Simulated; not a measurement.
# Run report: Al12Pt, geometry relaxation (part 1 of 2)

System: Al12Pt (slab, 13 atoms in the cell).
Method: DFT PBE, scalar-relativistic, plane waves, PAW, PAW set soft_1, no spin polarisation.

The structure derives from an entry of the Crystallography Open Database. The input holds or restrains some coordinates. Figures and captions count atoms from 1; the log counts them from 0 in places.

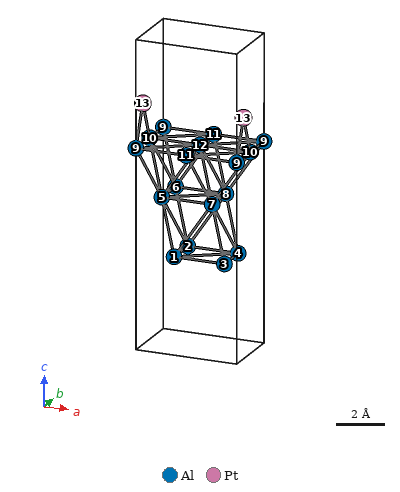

The starting structure (ball-and-stick view of the cell of the calculation, with the vacuum cut short, seen slightly off an axis; atoms are numbered from 1 in the order of the input).

Summary

```json
{"quantity": "outcome", "value": "converged under the restraints of the input"}
{"quantity": "electrons treated", "value": "54"}
{"quantity": "free energy", "value": "−18971.8463 eV"}
{"quantity": "work function, top face", "value": "4.26 eV"}
{"quantity": "work function, bottom face", "value": "4.05 eV"}
{"quantity": "Fermi energy", "value": "0.790 eV"}
{"quantity": "gap on the k-point mesh", "value": "none (metallic)"}
{"quantity": "final volume", "value": "568.28 Å³"}
{"quantity": "work function (upper face)", "value": "4.26 eV"}
{"quantity": "largest force (length of the vector) at the end, held atoms and coordinates included", "value": "0.982 eV/Å"}
{"quantity": "hardware", "value": "1 thread of Arm Neoverse N1, 24 GiB of memory available, shared host"}
{"quantity": "wall time", "value": "3 min"}
{"quantity": "peak memory", "value": "0.69 GiB"}
```

Notes

Spin–orbit coupling is left out, which matters for Pt.

The input
```yaml
crystal:
  lattice:
    - [5.7135165837, 0.0, 0.0]
    - [-2.8567582918, 4.9480505064, 0.0]
    - [0.0, 0.0, 20.1013782055]
  atoms:
    - { symbol: Al, position: [0.3333333333, 0.1666666667, 0.1989913308] }
    - { symbol: Al, position: [0.3333333333, 0.6666666667, 0.1989913308] }
    - { symbol: Al, position: [0.8333333333, 0.1666666667, 0.1989913308] }
    - { symbol: Al, position: [0.8333333333, 0.6666666667, 0.1989913308] }
    - { symbol: Al, position: [0.1666666667, 0.3333333333, 0.3134471548] }
    - { symbol: Al, position: [0.1666666667, 0.8333333333, 0.3134471548] }
    - { symbol: Al, position: [0.6666666667, 0.3333333333, 0.3134471548] }
    - { symbol: Al, position: [0.6666666667, 0.8333333333, 0.3134471548] }
    - { symbol: Al, position: [0.0, 0.0, 0.427899924] }
    - { symbol: Al, position: [0.0, 0.5, 0.427899924] }
    - { symbol: Al, position: [0.5, 0.0, 0.427899924] }
    - { symbol: Al, position: [0.5, 0.5, 0.427899924] }
    - { symbol: Pt, position: [0.0, 0.25, 0.5125192846] }
basis:
  ecutwfc: 420
kpoints:
  mp_grid: { grid: [6, 6, 1] }
hamiltonian:
  xc: pbe
  pseudopotentials: { kind: paw, paw: { folder: soft_1 } }
scf:
  occupations: { method: gaussian, width: 0.1 }
output:
  forces: true
  eigenvalues: true
relax:
  adjacent_minimum: "off"
  f_tol: 0.025
  max_steps: 16
  constraints:
    - { sites: [0, 1, 2, 3, 4, 5, 6, 7, 8, 9, 10, 11] }
    - { sites: [12], fix: xy }
efield:
  axis: 3
  dipole_correction: true
  ramp_width: 0.04
```

Launched with:
```bash
dft run input.yaml --threads 1 --pin off --max-ram 3072MiB --backend cpu --events-out ev --progress --plain --runs-dir out
```

Log
```
Engine: dft, aarch64-unknown-linux-gnu
Pseudopotentials: kind: paw
Pseudopotential: Al, paw, valence charge 3, recommended cutoff 420 eV (normal), [file]
Pseudopotential: Pt, paw, valence charge 18, recommended cutoff 420 eV (normal), [file]
Functional definition: PBE
  parameter kappa = 0.804
  parameter beta = 0.06672455060314922
  exchange = pbe_x(kappa = kappa, mu = beta*pi^2/3)
  correlation = pbe_c(beta = beta)
Crystal: 13 atoms, lattice volume = 568.281 Å³
Basis set: ecut = 420 eV, 11155 PW (Γ), exchange–correlation on 80×80×270 points (8 copies of the dense FFT grid, shifted against one another)
Bands: 40, of which v1, the nominal top of the filled ones, is band 27 counted from 1 (26 counted from 0)
Symmetry: 2 space group operations
Space group: Cm (ITA 8), of the structure as read, at distance tolerance 8.3e-5 Å
k-points: 13 of 36 (time reversal used)
Non-local potential: Al, projectors of the file, l = 0: 2, l = 1: 2, l = 2: 1
Non-local potential: Pt, projectors of the file, l = 0: 3, l = 1: 2, l = 2: 2, l = 3: 1
PAW form: soft (Blöchl's): semilocal exchange-correlation on the pseudo side does not see the compensation charge
PAW one-centre angular grid: Al, 110 points (default); XC on 64 Gauss nodes
PAW one-centre angular grid: Pt, 590 points (default); XC on 64 Gauss nodes
Initial density: superposition of atomic densities (neutral atoms: chi_scale 0, normalization atom)
Initial wavefunctions: pseudopotential atomic-orbital guess
Functional: x = pbe(κ = 0.804, μ = 0.2195149727645171), c = pbe(β = 0.06672455060314922)
SCF iter   1: F=—  HF=-18975.151683 eV  |F-HF|=—  |Δ(HF+E_count)|=         —  Δρ=2.88e-2  dr2=2.47e1  ethr=3.10e-3  p=0.000 e·Å  D=2.03e-6 V/Å  ΔV_dip=-0.00 eV  dr2_dipole=8.51e-1  V_vac-E_F(+/−)=6.38/6.38 eV  ⟨swp⟩=9.5  Hψ=3035  notcnv=0  defer=1
efield: sawtooth ramp at fractional position 0.8358 (placed from the atoms, in the widest stretch of the axis that holds none; the zero of the levels goes with the place), width 0.0400; the density the first Hamiltonian is built on has a dipole p = 0.000 e·Å; the dipole correction subtracts the counter field D = 2.03e-6 V/Å, which shifts the + side's vacuum level by -0.00 eV against the − side's; the planar-averaged density in the ramp window peaks in size at 1.7e-6 e/Å³
preconditioner: auto → LDOS  [metal: Δε(μ)=0.038 eV  Ē_g=6.153 eV  σ=0.100 eV  W_gap=0.21  n_scr=64 (ndim 8)  ℏωp=10.6 eV  f_vac=0.480  D(μ)=4.23/eV (n_scr^D=6)  β→1.0]
SCF iter   2: F=—  HF=-18978.797291 eV  |F-HF|=—  |Δ(HF+E_count)|=    3.65e0  Δρ=3.74e-2  dr2=5.71e1  ethr=3.10e-3  p=0.379 e·Å  D=1.21e-1 V/Å  ΔV_dip=-2.43 eV  dr2_dipole=1.07e1  V_vac-E_F(+/−)=0.80/3.22 eV  ⟨swp⟩=10.5  Hψ=2532  notcnv=0  defer=53  recentre
SCF iter   3: F=—  HF=-18972.135605 eV  |F-HF|=—  |Δ(HF+E_count)|=    6.66e0  Δρ=9.35e-3  dr2=2.04e0  ethr=3.10e-3  p=0.051 e·Å  D=1.62e-2 V/Å  ΔV_dip=-0.33 eV  dr2_dipole=1.87e-2  V_vac-E_F(+/−)=4.81/5.14 eV  ⟨swp⟩=5.6  Hψ=1679  notcnv=0  defer=50
SCF iter   4: F=—  HF=-18971.755795 eV  |F-HF|=—  |Δ(HF+E_count)|=   3.80e-1  Δρ=3.55e-3  dr2=8.64e-2  ethr=3.10e-3  p=0.005 e·Å  D=1.71e-3 V/Å  ΔV_dip=-0.03 eV  dr2_dipole=1.24e-3  V_vac-E_F(+/−)=4.38/4.41 eV  ⟨swp⟩=2.6  Hψ=915  notcnv=0  defer=64
SCF iter   5: F=—  HF=-18971.745183 eV  |F-HF|=—  |Δ(HF+E_count)|=   1.06e-2  Δρ=9.45e-4  dr2=1.30e-2  ethr=1.60e-4  p=-0.005 e·Å  D=-1.45e-3 V/Å  ΔV_dip=0.03 eV  dr2_dipole=3.44e-3  V_vac-E_F(+/−)=4.15/4.12 eV  ⟨swp⟩=2.6  Hψ=915  notcnv=0  defer=66
SCF iter   6: F=—  HF=-18971.745455 eV  |F-HF|=—  |Δ(HF+E_count)|=   2.72e-4  Δρ=2.14e-4  dr2=5.83e-4  ethr=2.41e-5  p=-0.017 e·Å  D=-5.38e-3 V/Å  ΔV_dip=0.11 eV  dr2_dipole=2.86e-4  V_vac-E_F(+/−)=4.17/4.06 eV  ⟨swp⟩=2.6  Hψ=796  notcnv=0  defer=66
SCF iter   7: F=—  HF=-18971.745571 eV  |F-HF|=—  |Δ(HF+E_count)|=   1.16e-4  Δρ=8.19e-5  dr2=9.50e-5  ethr=1.08e-6  p=-0.023 e·Å  D=-7.25e-3 V/Å  ΔV_dip=0.15 eV  dr2_dipole=3.92e-7  V_vac-E_F(+/−)=4.19/4.04 eV  ⟨swp⟩=2.4  Hψ=827  notcnv=0  defer=66
SCF iter   8: F=-18971.745574 eV  HF=-18971.745576 eV  |F-HF|=1.86e-6  |Δ(HF+E_count)|=   4.20e-6  Δρ=1.93e-5  dr2=6.13e-6  ethr=2.89e-8  p=-0.025 e·Å  D=-7.80e-3 V/Å  ΔV_dip=0.16 eV  dr2_dipole=8.05e-8  V_vac-E_F(+/−)=4.20/4.04 eV  ⟨swp⟩=24.2  Hψ=3903  notcnv=0
SCF 1 converged in 8 iterations: F = -18971.745574 eV  dr2 = 6.13e-6
  greatest PAW one-centre occupation: 1.000 electrons in one spin orbital (limit 2), on the Pt atom at site 12 (counted from 0), in its partial waves of l = 0
relax step   1: F+E_penalty+E_count = -18971.74557377 eV  Δ(F+E_penalty+E_count) = +0.000e0 eV  max|allowed force component| = 1.925e0 eV/Å  Δτ_max = 0.0000 Å  (8 SCF iters, dr2 threshold 1.56e-5 eV, accepted)
Initial density: handed on by an earlier stage of this run
Initial wavefunctions: those handed on with the density
iter 1 solved again at ethr=2.49e-4 eV; its pass at ethr=3.10e-3 eV (dr2=1.34e-1 eV) is discarded
SCF iter   1: F=—  HF=-18971.861653 eV  |F-HF|=—  |Δ(HF+E_count)|=         —  Δρ=3.21e-3  dr2=1.44e-1  ethr=2.49e-4  p=-0.025 e·Å  D=-7.81e-3 V/Å  ΔV_dip=0.16 eV  dr2_dipole=3.10e-2  V_vac-E_F(+/−)=4.21/4.05 eV  ⟨swp⟩=1.0  Hψ=1589  notcnv=0  defer=62
efield: sawtooth ramp at fractional position 0.8358 (handed on by an earlier solve), width 0.0400; the density the first Hamiltonian is built on has a dipole p = -0.025 e·Å; the dipole correction subtracts the counter field D = -7.81e-3 V/Å, which shifts the + side's vacuum level by +0.16 eV against the − side's; the planar-averaged density in the ramp window peaks in size at 2.3e-6 e/Å³
preconditioner: auto → LDOS  [metal: Δε(μ)=0.039 eV  Ē_g=5.939 eV  σ=0.100 eV  W_gap=0.21  n_scr=64 (ndim 8)  ℏωp=10.6 eV  f_vac=0.495  D(μ)=3.78/eV (n_scr^D=6)  β→1.0]
SCF iter   2: F=—  HF=-18971.861014 eV  |F-HF|=—  |Δ(HF+E_count)|=   6.38e-4  Δρ=2.89e-3  dr2=1.36e-1  ethr=2.49e-4  p=-0.048 e·Å  D=-1.54e-2 V/Å  ΔV_dip=0.31 eV  dr2_dipole=2.75e-2  V_vac-E_F(+/−)=4.34/4.03 eV  ⟨swp⟩=2.0  Hψ=767  notcnv=0  defer=62
SCF iter   3: F=—  HF=-18971.844261 eV  |F-HF|=—  |Δ(HF+E_count)|=   1.68e-2  Δρ=4.97e-4  dr2=2.98e-3  ethr=2.49e-4  p=-0.032 e·Å  D=-1.02e-2 V/Å  ΔV_dip=0.20 eV  dr2_dipole=8.18e-5  V_vac-E_F(+/−)=4.25/4.04 eV  ⟨swp⟩=2.3  Hψ=841  notcnv=0  defer=62
SCF iter   4: F=—  HF=-18971.843605 eV  |F-HF|=—  |Δ(HF+E_count)|=   6.56e-4  Δρ=9.27e-5  dr2=1.05e-4  ethr=5.52e-6  p=-0.033 e·Å  D=-1.05e-2 V/Å  ΔV_dip=0.21 eV  dr2_dipole=5.13e-6  V_vac-E_F(+/−)=4.26/4.05 eV  ⟨swp⟩=2.8  Hψ=861  notcnv=0  defer=62
SCF iter   5: F=-18971.843595 eV  HF=-18971.843596 eV  |F-HF|=1.29e-6  |Δ(HF+E_count)|=   9.09e-6  Δρ=2.97e-5  dr2=6.03e-6  ethr=1.85e-7  p=-0.033 e·Å  D=-1.04e-2 V/Å  ΔV_dip=0.21 eV  dr2_dipole=1.14e-7  V_vac-E_F(+/−)=4.25/4.04 eV  ⟨swp⟩=15.5  Hψ=3404  notcnv=0
SCF 2 converged in 5 iterations: F = -18971.843595 eV  dr2 = 6.03e-6
relax step   2: F+E_penalty+E_count = -18971.84359471 eV  Δ(F+E_penalty+E_count) = -9.802e-2 eV  max|allowed force component| = 2.903e-1 eV/Å  Δτ_max = 0.0910 Å  (5 SCF iters, dr2 threshold 1.00e-4 eV, accepted)
SCF iter   1: F=—  HF=-18971.847017 eV  |F-HF|=—  |Δ(HF+E_count)|=         —  Δρ=6.43e-4  dr2=6.08e-3  ethr=1.00e-4  p=-0.033 e·Å  D=-1.04e-2 V/Å  ΔV_dip=0.21 eV  dr2_dipole=1.38e-3  V_vac-E_F(+/−)=4.26/4.05 eV  ⟨swp⟩=3.0  Hψ=1091  notcnv=0  defer=52
efield: sawtooth ramp at fractional position 0.8358 (handed on by an earlier solve), width 0.0400; the density the first Hamiltonian is built on has a dipole p = -0.033 e·Å; the dipole correction subtracts the counter field D = -1.04e-2 V/Å, which shifts the + side's vacuum level by +0.21 eV against the − side's; the planar-averaged density in the ramp window peaks in size at 1.9e-6 e/Å³
preconditioner: auto → LDOS  [metal: Δε(μ)=0.055 eV  Ē_g=5.905 eV  σ=0.100 eV  W_gap=0.29  n_scr=64 (ndim 8)  ℏωp=10.6 eV  f_vac=0.494  D(μ)=3.71/eV (n_scr^D=6)  β→1.0]
SCF iter   2: F=—  HF=-18971.847044 eV  |F-HF|=—  |Δ(HF+E_count)|=   2.63e-5  Δρ=5.70e-4  dr2=5.39e-3  ethr=1.13e-5  p=-0.038 e·Å  D=-1.20e-2 V/Å  ΔV_dip=0.24 eV  dr2_dipole=1.05e-3  V_vac-E_F(+/−)=4.28/4.04 eV  ⟨swp⟩=2.4  Hψ=911  notcnv=0  defer=53
SCF iter   3: F=—  HF=-18971.846346 eV  |F-HF|=—  |Δ(HF+E_count)|=   6.98e-4  Δρ=9.65e-5  dr2=1.17e-4  ethr=9.98e-6  p=-0.034 e·Å  D=-1.08e-2 V/Å  ΔV_dip=0.22 eV  dr2_dipole=2.06e-6  V_vac-E_F(+/−)=4.26/4.05 eV  ⟨swp⟩=2.2  Hψ=675  notcnv=0  defer=53
SCF iter   4: F=—  HF=-18971.846338 eV  |F-HF|=—  |Δ(HF+E_count)|=   7.93e-6  Δρ=1.82e-5  dr2=3.64e-6  ethr=9.75e-9  p=-0.034 e·Å  D=-1.09e-2 V/Å  ΔV_dip=0.22 eV  dr2_dipole=8.58e-8  V_vac-E_F(+/−)=4.27/4.05 eV  ⟨swp⟩=12.7  Hψ=3350  notcnv=0
SCF iter   5: F=-18971.846338 eV  HF=-18971.846338 eV  |F-HF|=2.54e-8  |Δ(HF+E_count)|=   3.07e-7  Δρ=5.95e-6  dr2=2.37e-7  ethr=6.74e-9  p=-0.034 e·Å  D=-1.09e-2 V/Å  ΔV_dip=0.22 eV  dr2_dipole=4.65e-9  V_vac-E_F(+/−)=4.26/4.05 eV  ⟨swp⟩=6.5  Hψ=2113  notcnv=0
SCF 3 converged in 5 iterations: F = -18971.846338 eV  dr2 = 2.37e-7
relax step   3: F+E_penalty+E_count = -18971.84633835 eV  Δ(F+E_penalty+E_count) = -2.744e-3 eV  max|allowed force component| = 1.919e-2 eV/Å  Δτ_max = 0.0176 Å  (5 SCF iters, dr2 threshold 5.27e-6 eV, accepted)
iter 1 solved again at ethr=5.06e-10 eV; its pass at ethr=3.10e-3 eV (dr2=2.73e-7 eV) is discarded
SCF iter   1: F=—  HF=-18971.846373 eV  |F-HF|=—  |Δ(HF+E_count)|=         —  Δρ=6.09e-6  dr2=2.75e-7  ethr=5.06e-10  p=-0.034 e·Å  D=-1.09e-2 V/Å  ΔV_dip=0.22 eV  dr2_dipole=2.69e-8  V_vac-E_F(+/−)=4.26/4.05 eV  ⟨swp⟩=1.0  Hψ=1352  notcnv=0
efield: sawtooth ramp at fractional position 0.8358 (handed on by an earlier solve), width 0.0400; the density the first Hamiltonian is built on has a dipole p = -0.034 e·Å; the dipole correction subtracts the counter field D = -1.09e-2 V/Å, which shifts the + side's vacuum level by +0.22 eV against the − side's; the planar-averaged density in the ramp window peaks in size at 1.8e-6 e/Å³
preconditioner: auto → LDOS  [metal: Δε(μ)=0.058 eV  Ē_g=5.900 eV  σ=0.100 eV  W_gap=0.31  n_scr=64 (ndim 8)  ℏωp=10.6 eV  f_vac=0.494  D(μ)=3.71/eV (n_scr^D=6)  β→1.0]
SCF iter   2: F=—  HF=-18971.846339 eV  |F-HF|=—  |Δ(HF+E_count)|=   3.49e-5  Δρ=4.96e-6  dr2=3.04e-7  ethr=5.06e-10  p=-0.034 e·Å  D=-1.08e-2 V/Å  ΔV_dip=0.22 eV  dr2_dipole=2.90e-8  V_vac-E_F(+/−)=4.26/4.05 eV  ⟨swp⟩=2.0  Hψ=805  notcnv=0
SCF iter   3: F=-18971.846338 eV  HF=-18971.846338 eV  |F-HF|=8.93e-9  |Δ(HF+E_count)|=   4.46e-8  Δρ=1.11e-6  dr2=1.05e-8  ethr=1.85e-10  p=-0.034 e·Å  D=-1.08e-2 V/Å  ΔV_dip=0.22 eV  dr2_dipole=4.09e-10  V_vac-E_F(+/−)=4.26/4.05 eV  ⟨swp⟩=4.6  Hψ=2095  notcnv=0
SCF 4 converged in 3 iterations: F = -18971.846338 eV  dr2 = 1.05e-8
relax step   4: F+E_penalty+E_count = -18971.84633847 eV  Δ(F+E_penalty+E_count) = -1.166e-7 eV  max|allowed force component| = 1.962e-2 eV/Å  Δτ_max = 0.0000 Å  (3 SCF iters, accepted)
```

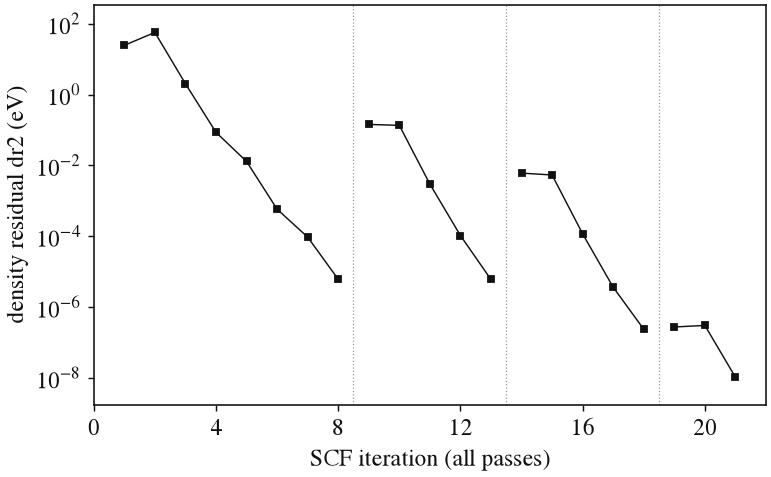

Convergence of the self-consistent field: density residual dr2 against the SCF iteration. The dotted lines part the SCF passes of the relaxation: geometry steps, rejected trials and re-solves on a re-selected basis. The passes take 8, 5, 5 and 3 iterations.
